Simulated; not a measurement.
Run report: AlN$_{2}$H$_{5}$, molecular dynamics (part 1 of 2)

System: AlN$_{2}$H$_{5}$, SMILES [NH2][AlH][NH2].
Method: UKS BLYP/6-31G*.

The geometry comes from this level: PBE0-D4/def2-TZVP. Figures and captions count atoms from 1; the log counts them from 0 in places.

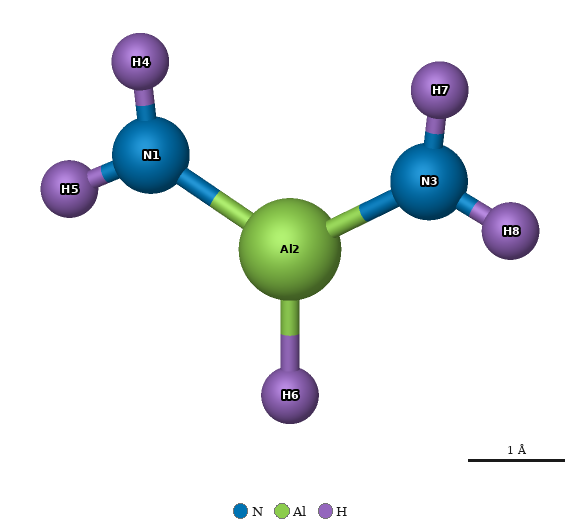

Figure 1. The input geometry (ball-and-stick view, seen at a tilt; atoms are numbered from 1 in the order of the input). Sticks mark near contacts. Bond lengths as drawn: Al–H 1.58 Å, Al–N 1.77 Å and H–N 1.01 Å.

Results in brief:

```csv
quantity,value
outcome,finished
mean temperature over the second half,779 K
trajectory,"20 steps, 10 fs"
ensemble,nvt_nose_hoover
temperature in the input,1500 K
time step,0.5 fs
potential energy (last step),−9657.9955 eV
SCF solution under orbital rotations (last step),stable
largest force (length of the vector) (last step),1.737 eV/Å
dipole moment (last step),1.93 D
hardware,"4 threads of Intel Xeon @ 2.50GHz, 31 GiB of memory available, shared host"
wall time,15 s (CPU time 54 s)
peak memory,0.34 GiB
```

Remarks:

So short a trajectory is not equilibrated. The temperature stays far from the 1500 K of the thermostat over the second half: the run isn't equilibrated.

Input:
```yaml
crystal:
  periodic: [false, false, false]
  atoms:
    - {symbol: N, position_ang: [-0.978083, 0.659938, -1.012524]}
    - {symbol: Al, position_ang: [0.229882, 0.478217, 0.267202]}
    - {symbol: N, position_ang: [0.796370, -1.129266, 0.741535]}
    - {symbol: H, position_ang: [-1.410399, -0.082332, -1.536937]}
    - {symbol: H, position_ang: [-1.332359, 1.550977, -1.318874]}
    - {symbol: H, position_ang: [0.806206, 1.759161, 0.990809]}
    - {symbol: H, position_ang: [0.499508, -2.007767, 0.350407]}
    - {symbol: H, position_ang: [1.480975, -1.286029, 1.462682]}
basis:
  gaussian: {orbitals: "6-31G*"}
magnetization: {spin_polarized: true, initial_magnetization: 0}
hamiltonian: {xc: {name: BLYP}}
md: {timestep: 0.5 fs, n_steps: 20, ensemble: nvt_nose_hoover, temperature: 1500, initial_velocities: maxwell_boltzmann, seed: 922}
```

Run as:
```bash
dft run in.yaml --threads 4 --pin off --events-out ev --progress --plain --max-ram 10444MiB
```

Output:
```
Functional definition: BLYP
  name "BLYP"
  cite "Becke, Phys. Rev. A 38, 3098 (1988) doi:10.1103/PhysRevA.38.3098"
  cite "Lee, Yang & Parr, Phys. Rev. B 37, 785 (1988) doi:10.1103/PhysRevB.37.785"
  parameter beta = 0.0042
  parameter a = 0.04918
  parameter b = 0.132
  parameter c = 0.2533
  parameter d = 0.349
  exchange = b88_x(beta = beta)
  correlation = lyp_c(a = a, b = b, c = c, d = d)
792 factors; their error is unknown
mean field evaluation 1: about -9639.9818 eV, gradient 6.8e1 eV
mean field evaluation 2: about -9552.5980 eV, gradient 1.2e2 eV
mean field evaluation 4: about -9657.9798 eV, gradient 5.8e0 eV
mean field evaluation 8: about -9658.2287 eV, gradient 1.0e-1 eV
mean field evaluation 16: about -9658.2042 eV, gradient 1.3e-5 eV
mean field -9658.20424447 eV, -354.9324594183 hartree, gradient 1.3e-5 eV, S^2 0.000000; 0 other end points of the search recorded, 0 dependent functions left out
the calculation of the forces begins
reference -9658.20455073 eV, -354.9324706731 hartree; 16, 16 occupied and 43, 43 virtual orbitals, 792 factors
md step     0: t =     0.00 fs  T =  1500.0 K  F+E_penalty+E_count = -9658.20424447 eV  E_kin = 1.163340 eV  conserved = -9657.04090448 eV  (27 SCF iters)
these checks for a lower state are left out or cut short: starts, cluster_reference, orbital_swaps, neighbouring_geometries, increment
792 factors; their error is unknown
mean field -9658.16234184 eV, -354.9309195251 hartree, gradient 1.1e-5 eV, S^2 0.000000; 0 other end points of the search recorded, 0 dependent functions left out
[... from here on the field's lines of each further geometry are left out, up to the last ...]
md step     1: t =     0.50 fs  T =  1447.4 K  F+E_penalty+E_count = -9658.16234184 eV  E_kin = 1.122522 eV  conserved = -9657.03982045 eV  (30 SCF iters)
md step     2: t =     1.00 fs  T =  1340.1 K  F+E_penalty+E_count = -9658.07752734 eV  E_kin = 1.039299 eV  conserved = -9657.03823110 eV  (30 SCF iters)
md step     3: t =     1.50 fs  T =  1207.8 K  F+E_penalty+E_count = -9657.97361131 eV  E_kin = 0.936684 eV  conserved = -9657.03693709 eV  (30 SCF iters)
md step     4: t =     2.00 fs  T =  1075.2 K  F+E_penalty+E_count = -9657.87030812 eV  E_kin = 0.833860 eV  conserved = -9657.03647310 eV  (29 SCF iters)
md step     5: t =     2.50 fs  T =   952.4 K  F+E_penalty+E_count = -9657.77529643 eV  E_kin = 0.738652 eV  conserved = -9657.03669408 eV  (30 SCF iters)
md step     6: t =     3.00 fs  T =   836.9 K  F+E_penalty+E_count = -9657.68595413 eV  E_kin = 0.649029 eV  conserved = -9657.03700953 eV  (30 SCF iters)
md step     7: t =     3.50 fs  T =   723.2 K  F+E_penalty+E_count = -9657.59773003 eV  E_kin = 0.560911 eV  conserved = -9657.03694613 eV  (30 SCF iters)
md step     8: t =     4.00 fs  T =   612.5 K  F+E_penalty+E_count = -9657.51127987 eV  E_kin = 0.475024 eV  conserved = -9657.03643392 eV  (31 SCF iters)
md step     9: t =     4.50 fs  T =   513.8 K  F+E_penalty+E_count = -9657.43393745 eV  E_kin = 0.398477 eV  conserved = -9657.03569369 eV  (31 SCF iters)
md step    10: t =     5.00 fs  T =   441.0 K  F+E_penalty+E_count = -9657.37670795 eV  E_kin = 0.341994 eV  conserved = -9657.03500552 eV  (31 SCF iters)
md step    11: t =     5.50 fs  T =   407.2 K  F+E_penalty+E_count = -9657.35005872 eV  E_kin = 0.315846 eV  conserved = -9657.03456920 eV  (31 SCF iters)
md step    12: t =     6.00 fs  T =   421.2 K  F+E_penalty+E_count = -9657.36071631 eV  E_kin = 0.326668 eV  conserved = -9657.03447841 eV  (31 SCF iters)
md step    13: t =     6.50 fs  T =   484.6 K  F+E_penalty+E_count = -9657.41003587 eV  E_kin = 0.375810 eV  conserved = -9657.03475089 eV  (31 SCF iters)
md step    14: t =     7.00 fs  T =   591.7 K  F+E_penalty+E_count = -9657.49360837 eV  E_kin = 0.458898 eV  conserved = -9657.03536113 eV  (30 SCF iters)
md step    15: t =     7.50 fs  T =   730.1 K  F+E_penalty+E_count = -9657.60164736 eV  E_kin = 0.566218 eV  conserved = -9657.03625063 eV  (31 SCF iters)
md step    16: t =     8.00 fs  T =   881.6 K  F+E_penalty+E_count = -9657.71999927 eV  E_kin = 0.683735 eV  conserved = -9657.03730826 eV  (31 SCF iters)
md step    17: t =     8.50 fs  T =  1025.1 K  F+E_penalty+E_count = -9657.83202289 eV  E_kin = 0.795007 eV  conserved = -9657.03834034 eV  (29 SCF iters)
md step    18: t =     9.00 fs  T =  1140.1 K  F+E_penalty+E_count = -9657.92166741 eV  E_kin = 0.884235 eV  conserved = -9657.03908764 eV  (31 SCF iters)
md step    19: t =     9.50 fs  T =  1212.1 K  F+E_penalty+E_count = -9657.97738868 eV  E_kin = 0.940078 eV  conserved = -9657.03933614 eV  (30 SCF iters)
the calculation of the forces begins
reference -9657.99552759 eV, -354.9247892143 hartree; 16, 16 occupied and 43, 43 virtual orbitals, 792 factors
792 factors; their error is unknown
mean field evaluation 192: about -9657.9952 eV, gradient 6.5e-5 eV
mean field -9657.99521942 eV, -354.9247778895 hartree, gradient 7.0e-6 eV, S^2 0.000000; 1 other end points of the search recorded, 0 dependent functions left out
the calculation of the forces begins
reference -9657.99552759 eV, -354.9247892143 hartree; 16, 16 occupied and 43, 43 virtual orbitals, 792 factors
md step    20: t =    10.00 fs  T =  1235.9 K  F+E_penalty+E_count = -9657.99521942 eV  E_kin = 0.958553 eV  conserved = -9657.03908740 eV  (29 SCF iters)
```

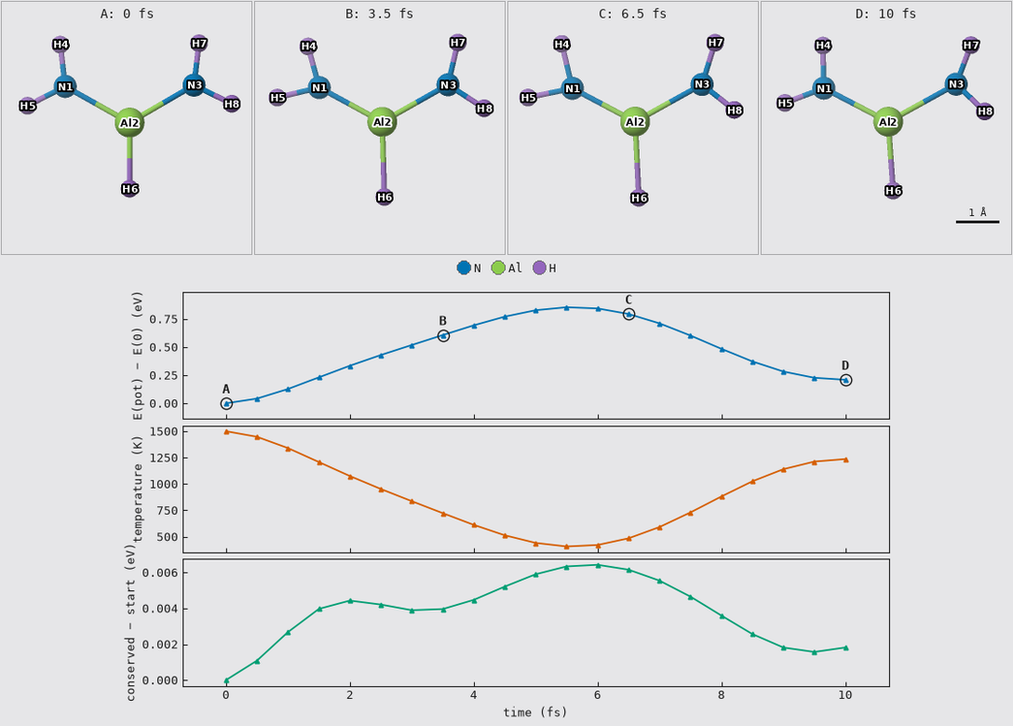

Figure 2. Frames of the molecular dynamics (ball-and-stick, seen on its broad side) above the curves, on which the letters mark them. The trajectory kept here has 21 frames over 10 fs. The temperature starts at 1500 K, ranges from 407 to 1500 K and averages 779 K over the second half. The potential energy ends 0.209 eV above its first value. The conserved quantity stays within 0.0064 eV. After an unweighted best fit of the last frame on the first, the root-mean-square displacement is 0.15 Å.

```
Total energy: -9657.99552759 eV, -354.9247892143 hartree
Atom 0 at    -1.002731     0.708787    -0.990297 Å, force     0.015169    -1.054974    -0.082973 eV/Å
Atom 1 at     0.235211     0.480199     0.225510 Å, force     0.681117    -0.400186     1.434763 eV/Å
Atom 2 at     0.777261    -1.187970     0.794014 Å, force    -0.077465     1.734779     0.027559 eV/Å
Atom 3 at    -1.285533    -0.090598    -1.541807 Å, force    -0.246681    -0.336813    -0.328424 eV/Å
Atom 4 at    -1.353956     1.534816    -1.400919 Å, force    -0.492536     1.365473    -0.504931 eV/Å
Atom 5 at     0.705124     1.722806     1.190406 Å, force    -0.030698    -0.446300    -0.427479 eV/Å
Atom 6 at     0.825276    -2.122586     0.437659 Å, force    -0.207711    -0.667414    -0.562661 eV/Å
Atom 7 at     1.618416    -1.026548     1.340628 Å, force     0.358806    -0.194565     0.444146 eV/Å
Dipole moment:     0.061955    -0.178692    -0.354364 e Å
```

Trajectory as extended XYZ (Å, eV, eV/Å), 21 frames, from step=0 to step=20:
```
8
Properties=species:S:1:pos:R:3:forces:R:3 step=0 time_fs=0.0 energy=-9658.20424 temperature=1500.0
N    -0.9781    0.6599   -1.0125    0.0178  -0.0030   0.0188
Al    0.2299    0.4782    0.2672    0.1782   0.3960   0.2237
N     0.7964   -1.1293    0.7415   -0.0086   0.0235  -0.0073
H    -1.4104   -0.0823   -1.5369   -0.2690  -0.4479  -0.3253
H    -1.3324    1.5510   -1.3189   -0.2119   0.5369  -0.1829
H     0.8062    1.7592    0.9908    0.0577   0.1283   0.0725
H     0.4995   -2.0078    0.3504   -0.1761  -0.5415  -0.2336
H     1.4810   -1.2860    1.4627    0.4120  -0.0923   0.4341
8
Properties=species:S:1:pos:R:3:forces:R:3 step=1 time_fs=0.5 energy=-9658.16234 temperature=1447.4
N    -0.9764    0.6618   -1.0079    0.1915   0.0299   0.2132
Al    0.2290    0.4775    0.2636    0.4368   0.6574   0.5614
N     0.7945   -1.1322    0.7435    0.2192   0.1767   0.2466
H    -1.4106   -0.0514   -1.5432   -0.4538  -1.2184  -0.5990
H    -1.3446    1.5231   -1.3400   -0.2893   1.2807  -0.2062
H     0.8106    1.7825    1.0179   -0.0983  -0.2418  -0.1449
H     0.5180   -2.0163    0.3562   -0.2043  -0.6300  -0.2815
H     1.4955   -1.2709    1.4624    0.1981  -0.0545   0.2103
8
Properties=species:S:1:pos:R:3:forces:R:3 step=2 time_fs=1.0 energy=-9658.07753 temperature=1340.1
N    -0.9746    0.6637   -1.0033    0.2630   0.1118   0.3142
Al    0.2282    0.4769    0.2601    0.6708   0.8609   0.8739
N     0.7926   -1.1352    0.7455    0.4467   0.2486   0.4815
H    -1.4119   -0.0233   -1.5510   -0.5841  -1.8748  -0.8137
H    -1.3575    1.4982   -1.3617   -0.3220   1.8631  -0.1962
H     0.8147    1.8052    1.0446   -0.2269  -0.5552  -0.3372
H     0.5360   -2.0263    0.3614   -0.2011  -0.6289  -0.2898
H     1.5104   -1.2558    1.4627   -0.0464  -0.0255  -0.0328
8
Properties=species:S:1:pos:R:3:forces:R:3 step=3 time_fs=1.5 energy=-9657.97361 temperature=1207.8
N    -0.9728    0.6656   -0.9987    0.1369   0.2337   0.2052
Al    0.2275    0.4764    0.2566    0.8827   1.0078   1.1605
N     0.7908   -1.1381    0.7475    0.6491   0.2394   0.6669
H    -1.4146    0.0002   -1.5607   -0.6065  -2.3217  -0.8962
H    -1.3711    1.4778   -1.3838   -0.2697   2.1984  -0.1105
H     0.8184    1.8266    1.0705   -0.3296  -0.8130  -0.5027
H     0.5534   -2.0378    0.3659   -0.1720  -0.5335  -0.2587
H     1.5253   -1.2408    1.4629   -0.2910  -0.0110  -0.2644
8
Properties=species:S:1:pos:R:3:forces:R:3 step=4 time_fs=2.0 energy=-9657.87031 temperature=1075.2
N    -0.9710    0.6675   -0.9939   -0.2384   0.3714  -0.1887
Al    0.2268    0.4760    0.2533    1.0761   1.1029   1.4225
N     0.7891   -1.1409    0.7497    0.8111   0.1613   0.7866
H    -1.4188    0.0182   -1.5725   -0.4895  -2.5073  -0.7976
H    -1.3854    1.4627   -1.4061   -0.1128   2.2593   0.0759
H     0.8212    1.8461    1.0952   -0.4090  -1.0199  -0.6421
H     0.5705   -2.0506    0.3697   -0.1268  -0.3551  -0.1952
H     1.5395   -1.2259    1.4624   -0.5105  -0.0126  -0.4612
```
